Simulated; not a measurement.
# CoF (quintet): B2PLYP, RPA-PBE over vertical spin and charge gaps, def2-SVP

Aim: run CoF (quintet) with these functionals over vertical spin and charge gaps, and hold them against the top wave-function level at the same points.

Method: def2-SVP, all electrons in the functionals, frozen cores in the correlation of double hybrids and RPA; program: unnamed code, Gaussian basis.

Plan: B2PLYP, RPA-PBE, at charge 0, quintet; charge 0, triplet; charge 0, septet; charge 1, quartet; charge 1, sextet.

16 further runs of the same task are left out: 2 for a known fault of the program, 5 that didn't finish, 9 set aside as unsound or not needed.

## (1) The geometry

The geometry is a PBE0/def2-TZVP stationary point (not a proven minimum).

2 atoms, charge 0, spin multiplicity 5.

Atoms are counted from 1 here; the program's logs count them from 0.

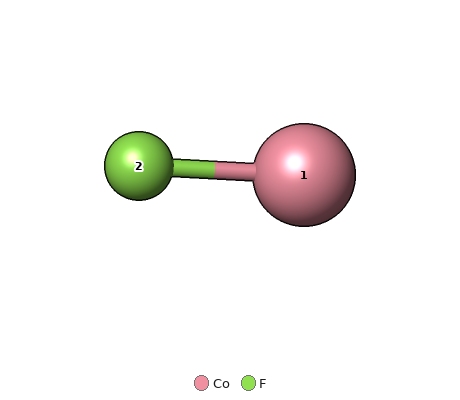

The structure; cobalt pink, fluorine green; atoms are numbered from 1 in the order of the file.

No dispersion term is added.

The geometry shown and the zero of energy belong to the point charge 0, quintet. The yardstick, UCCSD(T), and other wave-function levels (R restricted, U unrestricted, valence and pair active spaces) come from earlier runs.

## (2) B2PLYP, charge 0, quintet

Contents of in.yaml:

```yaml
crystal:
  periodic: [false, false, false]
  atoms:
    - {symbol: Co, position_ang: [0.000000, 0.000000, 0.000000]}
    - {symbol: F, position_ang: [0.000000, 0.000000, 1.775600]}
basis:
  gaussian: {orbitals: def2-SVP}
magnetization: {spin_polarized: true, initial_magnetization: 4}
hamiltonian: {xc: {name: B2PLYP}}
correlation: {electrons: outside_noble_gas}
```

Started as:

```bash
> dft run in.yaml --threads 1 --pin off --events-out ev --progress --plain --max-ram 2393MiB
```

The log of the run:

```text
Functional definition: B2PLYP
  name "B2PLYP"
  cite "Grimme, J. Chem. Phys. 124, 034108 (2006) doi:10.1063/1.2148954"
  cite "Becke, Phys. Rev. A 38, 3098 (1988) doi:10.1103/PhysRevA.38.3098"
  cite "Lee, Yang & Parr, Phys. Rev. B 37, 785 (1988) doi:10.1103/PhysRevB.37.785"
  parameter a = 0.53
  parameter c = 0.27
  exchange = (1 - a)*b88_x + a*exact_x
  correlation = (1 - c)*lyp_c + c*(mp2_os + mp2_ss)
462 factors; integrals over basis functions are off by at most 5.9e-4 eV
mean field evaluation 1: about -40319.4812 eV, gradient 2.0e1 eV
mean field evaluation 2: about -40319.5392 eV, gradient 2.0e1 eV
mean field evaluation 4: about -40321.4416 eV, gradient 3.5e0 eV
mean field evaluation 8: about -40321.5428 eV, gradient 6.4e-1 eV
mean field evaluation 16: about -40321.5475 eV, gradient 8.2e-4 eV
mean field evaluation 32: about -40322.4896 eV, gradient 2.1e-1 eV
mean field evaluation 64: about -40322.4489 eV, gradient 8.6e-2 eV
mean field evaluation 96: about -40322.3969 eV, gradient 4.2e0 eV
mean field -40322.49251216 eV, -1481.8242682548 hartree, gradient 4.4e-6 eV, S^2 6.002416; 8 other end points of the search recorded, 0 dependent functions left out
10 core orbitals not correlated: weight in the atoms' cores, before any rotation towards them, 1.000 or more for the frozen orbitals, at most 0.000 for the correlated occupied ones
reference -40322.49263326 eV, -1481.8242727052 hartree; 10, 6 occupied and 25, 29 virtual orbitals, 462 factors
second order -10.93636726 eV of doubles, -0.00000000 eV of singles
Total energy: -40325.44545242 eV, -1481.9327868078 hartree
```

It took 12 s on 1 thread of Arm Neoverse V2, shared host.

From the report: ⟨S²⟩ of the determinant 6.002 (pure quintet: 6.00).

## (3) B2PLYP, charge 0, triplet

Changes to in.yaml since step 2:

```diff
@@ -7,3 +7,3 @@
   gaussian: {orbitals: def2-SVP}
-magnetization: {spin_polarized: true, initial_magnetization: 4}
+magnetization: {spin_polarized: true, initial_magnetization: 2}
 hamiltonian: {xc: {name: B2PLYP}}
```

The command is unchanged.

The log of the run (excerpt; [...] marks lines left out):

```text
Functional definition: B2PLYP
  name "B2PLYP"
  cite "Grimme, J. Chem. Phys. 124, 034108 (2006) doi:10.1063/1.2148954"
  cite "Becke, Phys. Rev. A 38, 3098 (1988) doi:10.1103/PhysRevA.38.3098"
  cite "Lee, Yang & Parr, Phys. Rev. B 37, 785 (1988) doi:10.1103/PhysRevB.37.785"
[...]
462 factors; integrals over basis functions are off by at most 5.9e-4 eV
[...]
mean field -40322.34568998 eV, -1481.8188726393 hartree, gradient 1.6e-6 eV, S^2 2.866289; 12 other end points of the search recorded, 0 dependent functions left out
10 core orbitals not correlated: weight in the atoms' cores, before any rotation towards them, 1.000 or more for the frozen orbitals, at most 0.000 for the correlated occupied ones
reference -40322.34581011 eV, -1481.8188770538 hartree; 9, 7 occupied and 26, 28 virtual orbitals, 462 factors
second order -11.41147704 eV of doubles, -0.00000000 eV of singles
Total energy: -40325.42690891 eV, -1481.9321053462 hartree
```

Run time: 17 s. Hardware: 1 thread of Arm Neoverse V2, shared host.

From the report: ⟨S²⟩ of the determinant 2.866 (pure triplet: 2.00). The determinant is far from a pure spin state, so its energy mixes those of several spin states (harmless only where they are near-degenerate, as at dissociation).

From charge 0, quintet: +0.4 kcal/mol.

## (4) B2PLYP, charge 0, septet

Changes to in.yaml since step 3:

```diff
@@ -7,3 +7,3 @@
   gaussian: {orbitals: def2-SVP}
-magnetization: {spin_polarized: true, initial_magnetization: 2}
+magnetization: {spin_polarized: true, initial_magnetization: 6}
 hamiltonian: {xc: {name: B2PLYP}}
```

The command is unchanged.

The log of the run (excerpt; [...] marks lines left out):

```text
Functional definition: B2PLYP
  name "B2PLYP"
  cite "Grimme, J. Chem. Phys. 124, 034108 (2006) doi:10.1063/1.2148954"
  cite "Becke, Phys. Rev. A 38, 3098 (1988) doi:10.1103/PhysRevA.38.3098"
  cite "Lee, Yang & Parr, Phys. Rev. B 37, 785 (1988) doi:10.1103/PhysRevB.37.785"
[...]
462 factors; integrals over basis functions are off by at most 5.9e-4 eV
[...]
mean field -40315.41775621 eV, -1481.5642757690 hartree, gradient 2.3e-7 eV, S^2 12.006429; 6 other end points of the search recorded, 0 dependent functions left out
10 core orbitals not correlated: weight in the atoms' cores, before any rotation towards them, 1.000 or more for the frozen orbitals, at most 0.000 for the correlated occupied ones
reference -40315.41788130 eV, -1481.5642803659 hartree; 11, 5 occupied and 24, 30 virtual orbitals, 462 factors
second order -11.24094048 eV of doubles, -0.00000000 eV of singles
Total energy: -40318.45293522 eV, -1481.6758165405 hartree
```

It took 7 s on 1 thread of Arm Neoverse V2, shared host.

From the report: ⟨S²⟩ of the determinant 12.006 (pure septet: 12.00).

From charge 0, quintet: +161.3 kcal/mol.

## (5) B2PLYP, charge 1, quartet

Changes to in.yaml since step 4:

```diff
@@ -7,3 +7,4 @@
   gaussian: {orbitals: def2-SVP}
-magnetization: {spin_polarized: true, initial_magnetization: 6}
+total_charge: 1
+magnetization: {spin_polarized: true, initial_magnetization: 3}
 hamiltonian: {xc: {name: B2PLYP}}
```

Launched as before.

The log of the run (excerpt; [...] marks lines left out):

```text
Functional definition: B2PLYP
  name "B2PLYP"
  cite "Grimme, J. Chem. Phys. 124, 034108 (2006) doi:10.1063/1.2148954"
  cite "Becke, Phys. Rev. A 38, 3098 (1988) doi:10.1103/PhysRevA.38.3098"
  cite "Lee, Yang & Parr, Phys. Rev. B 37, 785 (1988) doi:10.1103/PhysRevB.37.785"
[...]
462 factors; integrals over basis functions are off by at most 5.9e-4 eV
[...]
mean field -40314.33301261 eV, -1481.5244121770 hartree, gradient 7.1e-6 eV, S^2 3.754889; 8 other end points of the search recorded, 0 dependent functions left out
10 core orbitals not correlated: weight in the atoms' cores, before any rotation towards them, 0.999 or more for the frozen orbitals, at most 0.000 for the correlated occupied ones
reference -40314.33316163 eV, -1481.5244176533 hartree; 9, 6 occupied and 26, 29 virtual orbitals, 462 factors
second order -11.44718381 eV of doubles, -0.00000000 eV of singles
Total energy: -40317.42390126 eV, -1481.6380002397 hartree
```

Run time: 12 s. Hardware: 1 thread of Arm Neoverse V2, shared host.

From the report: ⟨S²⟩ of the determinant 3.755 (pure quartet: 3.75).

From charge 0, quintet: +185.0 kcal/mol.

## (6) B2PLYP, charge 1, sextet

Changes to in.yaml since step 5:

```diff
@@ -8,3 +8,3 @@
 total_charge: 1
-magnetization: {spin_polarized: true, initial_magnetization: 3}
+magnetization: {spin_polarized: true, initial_magnetization: 5}
 hamiltonian: {xc: {name: B2PLYP}}
```

Launched as before.

The log of the run (excerpt; [...] marks lines left out):

```text
Functional definition: B2PLYP
  name "B2PLYP"
  cite "Grimme, J. Chem. Phys. 124, 034108 (2006) doi:10.1063/1.2148954"
  cite "Becke, Phys. Rev. A 38, 3098 (1988) doi:10.1103/PhysRevA.38.3098"
  cite "Lee, Yang & Parr, Phys. Rev. B 37, 785 (1988) doi:10.1103/PhysRevB.37.785"
[...]
462 factors; integrals over basis functions are off by at most 5.9e-4 eV
[...]
mean field -40310.94510704 eV, -1481.3999089439 hartree, gradient 2.0e-6 eV, S^2 8.759766; 9 other end points of the search recorded, 0 dependent functions left out
10 core orbitals not correlated: weight in the atoms' cores, before any rotation towards them, 0.999 or more for the frozen orbitals, at most 0.000 for the correlated occupied ones
reference -40310.94522330 eV, -1481.3999132164 hartree; 10, 5 occupied and 25, 30 virtual orbitals, 462 factors
second order -9.65210723 eV of doubles, -0.00000000 eV of singles
Total energy: -40313.55129226 eV, -1481.4956844839 hartree
```

Run time: 14 s. Hardware: 1 thread of Arm Neoverse V2, shared host.

From the report: ⟨S²⟩ of the determinant 8.760 (pure sextet: 8.75).

From charge 0, quintet: +274.3 kcal/mol.

## (7) RPA-PBE, charge 0, quintet

Contents of in.yaml:

```yaml
crystal:
  periodic: [false, false, false]
  atoms:
    - {symbol: Co, position_ang: [0.000000, 0.000000, 0.000000]}
    - {symbol: F, position_ang: [0.000000, 0.000000, 1.775600]}
basis:
  gaussian: {orbitals: def2-SVP}
magnetization: {spin_polarized: true, initial_magnetization: 4}
hamiltonian: {xc: {name: PBE}}
correlation: {method: rpa, electrons: outside_noble_gas}
```

Launched as before.

The log of the run (excerpt; [...] marks lines left out):

```text
Functional definition: PBE
  name "PBE"
  cite "Perdew, Burke & Ernzerhof, Phys. Rev. Lett. 77, 3865 (1996) doi:10.1103/PhysRevLett.77.3865"
  parent pbe
[...]
462 factors; integrals over basis functions are off by at most 5.9e-4 eV
[...]
mean field -40326.43361016 eV, -1481.9691009348 hartree, gradient 6.7e-6 eV, S^2 6.001287; 12 other end points of the search recorded, 0 dependent functions left out
10 core orbitals not correlated: weight in the atoms' cores, before any rotation towards them, 1.000 or more for the frozen orbitals, at most 0.000 for the correlated occupied ones
reference -40286.96819098 eV, -1480.5187735308 hartree; 10, 6 occupied and 25, 29 virtual orbitals, 462 factors
Total energy: -40301.99175022 eV, -1481.0708791493 hartree
```

It took 16 s on 1 thread of Arm Neoverse V2, shared host.

From the report: ⟨S²⟩ of the determinant 6.001 (pure quintet: 6.00).

## (8) RPA-PBE, charge 0, triplet

Changes to in.yaml since step 7:

```diff
@@ -7,3 +7,3 @@
   gaussian: {orbitals: def2-SVP}
-magnetization: {spin_polarized: true, initial_magnetization: 4}
+magnetization: {spin_polarized: true, initial_magnetization: 2}
 hamiltonian: {xc: {name: PBE}}
```

The command is unchanged.

The log of the run (excerpt; [...] marks lines left out):

```text
Functional definition: PBE
  name "PBE"
  cite "Perdew, Burke & Ernzerhof, Phys. Rev. Lett. 77, 3865 (1996) doi:10.1103/PhysRevLett.77.3865"
  parent pbe
[...]
462 factors; integrals over basis functions are off by at most 5.9e-4 eV
[...]
mean field -40326.72821429 eV, -1481.9799274369 hartree, gradient 2.0e-6 eV, S^2 2.304649; 14 other end points of the search recorded, 0 dependent functions left out
10 core orbitals not correlated: weight in the atoms' cores, before any rotation towards them, 1.000 or more for the frozen orbitals, at most 0.000 for the correlated occupied ones
reference -40285.71822191 eV, -1480.4728380147 hartree; 9, 7 occupied and 26, 28 virtual orbitals, 462 factors
Total energy: -40302.01734868 eV, -1481.0718198755 hartree
```

It took 15 s on 1 thread of Arm Neoverse V2, shared host.

From the report: ⟨S²⟩ of the determinant 2.305 (pure triplet: 2.00).

From charge 0, quintet: -0.6 kcal/mol.

## (9) RPA-PBE, charge 0, septet

Changes to in.yaml since step 8:

```diff
@@ -7,3 +7,3 @@
   gaussian: {orbitals: def2-SVP}
-magnetization: {spin_polarized: true, initial_magnetization: 2}
+magnetization: {spin_polarized: true, initial_magnetization: 6}
 hamiltonian: {xc: {name: PBE}}
```

The command is unchanged.

The log of the run (excerpt; [...] marks lines left out):

```text
Functional definition: PBE
  name "PBE"
  cite "Perdew, Burke & Ernzerhof, Phys. Rev. Lett. 77, 3865 (1996) doi:10.1103/PhysRevLett.77.3865"
  parent pbe
[...]
462 factors; integrals over basis functions are off by at most 5.9e-4 eV
[...]
mean field -40320.01193274 eV, -1481.7331086423 hartree, gradient 1.7e-6 eV, S^2 12.001368; 15 other end points of the search recorded, 0 dependent functions left out
10 core orbitals not correlated: weight in the atoms' cores, before any rotation towards them, 1.000 or more for the frozen orbitals, at most 0.000 for the correlated occupied ones
reference -40279.60014154 eV, -1480.2480027080 hartree; 11, 5 occupied and 24, 30 virtual orbitals, 462 factors
Total energy: -40295.95433533 eV, -1480.8490082444 hartree
```

Wall time 14 s (1 thread of Arm Neoverse V2, shared host).

From the report: ⟨S²⟩ of the determinant 12.001 (pure septet: 12.00).

From charge 0, quintet: +139.2 kcal/mol.

## (10) RPA-PBE, charge 1, quartet

Changes to in.yaml since step 9:

```diff
@@ -7,3 +7,4 @@
   gaussian: {orbitals: def2-SVP}
-magnetization: {spin_polarized: true, initial_magnetization: 6}
+total_charge: 1
+magnetization: {spin_polarized: true, initial_magnetization: 3}
 hamiltonian: {xc: {name: PBE}}
```

Same command.

The log of the run (excerpt; [...] marks lines left out):

```text
Functional definition: PBE
  name "PBE"
  cite "Perdew, Burke & Ernzerhof, Phys. Rev. Lett. 77, 3865 (1996) doi:10.1103/PhysRevLett.77.3865"
  parent pbe
[...]
462 factors; integrals over basis functions are off by at most 5.9e-4 eV
[...]
mean field -40318.55566331 eV, -1481.6795917279 hartree, gradient 2.2e-6 eV, S^2 3.751880; 2 other end points of the search recorded, 0 dependent functions left out
10 core orbitals not correlated: weight in the atoms' cores, before any rotation towards them, 1.000 or more for the frozen orbitals, at most 0.000 for the correlated occupied ones
reference -40278.22921004 eV, -1480.1976219047 hartree; 9, 6 occupied and 26, 29 virtual orbitals, 462 factors
Total energy: -40294.17223556 eV, -1480.7835172857 hartree
```

It took 13 s on 1 thread of Arm Neoverse V2, shared host.

From the report: ⟨S²⟩ of the determinant 3.752 (pure quartet: 3.75).

From charge 0, quintet: +180.3 kcal/mol.

## (11) RPA-PBE, charge 1, sextet

Changes to in.yaml since step 10:

```diff
@@ -8,3 +8,3 @@
 total_charge: 1
-magnetization: {spin_polarized: true, initial_magnetization: 3}
+magnetization: {spin_polarized: true, initial_magnetization: 5}
 hamiltonian: {xc: {name: PBE}}
```

Same command.

The log of the run (excerpt; [...] marks lines left out):

```text
Functional definition: PBE
  name "PBE"
  cite "Perdew, Burke & Ernzerhof, Phys. Rev. Lett. 77, 3865 (1996) doi:10.1103/PhysRevLett.77.3865"
  parent pbe
[...]
462 factors; integrals over basis functions are off by at most 5.9e-4 eV
[...]
mean field -40315.57813746 eV, -1481.5701696714 hartree, gradient 2.8e-6 eV, S^2 8.751862; 11 other end points of the search recorded, 0 dependent functions left out
10 core orbitals not correlated: weight in the atoms' cores, before any rotation towards them, 1.000 or more for the frozen orbitals, at most 0.000 for the correlated occupied ones
reference -40274.40043364 eV, -1480.0569169672 hartree; 10, 5 occupied and 25, 30 virtual orbitals, 462 factors
Total energy: -40291.53989493 eV, -1480.6867805522 hartree
```

Wall time 7 s (1 thread of Arm Neoverse V2, shared host).

From the report: ⟨S²⟩ of the determinant 8.752 (pure sextet: 8.75).

From charge 0, quintet: +241.0 kcal/mol.

## (12) Against the wave-function levels

No level is safe as a reference over these points; UCCSD(T) serves as a yardstick only. It comes from earlier runs at the same points. Energies in kcal/mol, counted from charge 0, quintet; blanks weren't run or aren't comparable.

```
   level  quintet to triplet  quintet to septet  ionisation to the quartet cation  ionisation to the sextet cation
UCCSD(T)                 4.1              154.3                             181.5                            260.1
  B2PLYP                 0.4              161.3                             185.0                            274.3
 RPA-PBE                -0.6              139.2                             180.3                            241.0
```

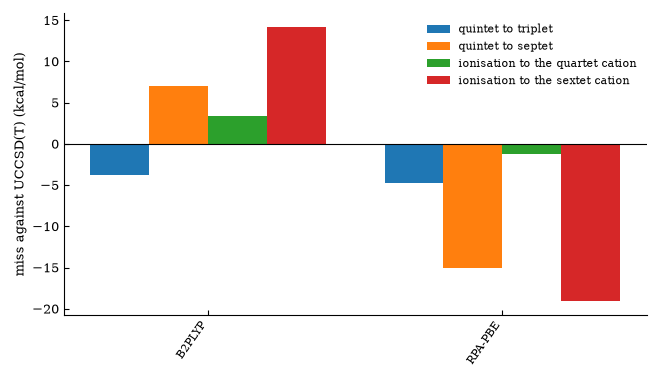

Misses of the gaps against UCCSD(T).

Largest miss and mean time a point (UCCSD(T) took 28 s a point; shared hosts):

```
  level  largest miss (kcal/mol)                            where  time a point
 B2PLYP                    +14.2  ionisation to the sextet cation          12 s
RPA-PBE                    -19.1  ionisation to the sextet cation          13 s
```

## (13) Summary of results

```
                                  quantity                                             value
              quintet to triplet, UCCSD(T)                                      4.1 kcal/mol
               quintet to septet, UCCSD(T)                                    154.3 kcal/mol
ionisation to the quartet cation, UCCSD(T)                                    181.5 kcal/mol
 ionisation to the sextet cation, UCCSD(T)                                    260.1 kcal/mol
                      largest miss, B2PLYP  +14.2 kcal/mol (ionisation to the sextet cation)
                     largest miss, RPA-PBE  -19.1 kcal/mol (ionisation to the sextet cation)
```

What this shows: Of the functionals, B2PLYP keep the smallest largest miss at the points compared (at most 14.2 kcal/mol) and RPA-PBE strays most (19.1 kcal/mol, at ionisation to the sextet cation). B2PLYP, RPA-PBE clearly break the spin symmetry at some points (⟨S²⟩ up to 0.87 above the pure value), so energy there is bought with a mixed spin. Functionals and the yardstick converge differently with the basis, so part of each miss in def2-SVP is the basis. The yardstick itself may be off where one determinant is a poor start. The program flags that the yardstick's amplitudes may have other solutions at some points.
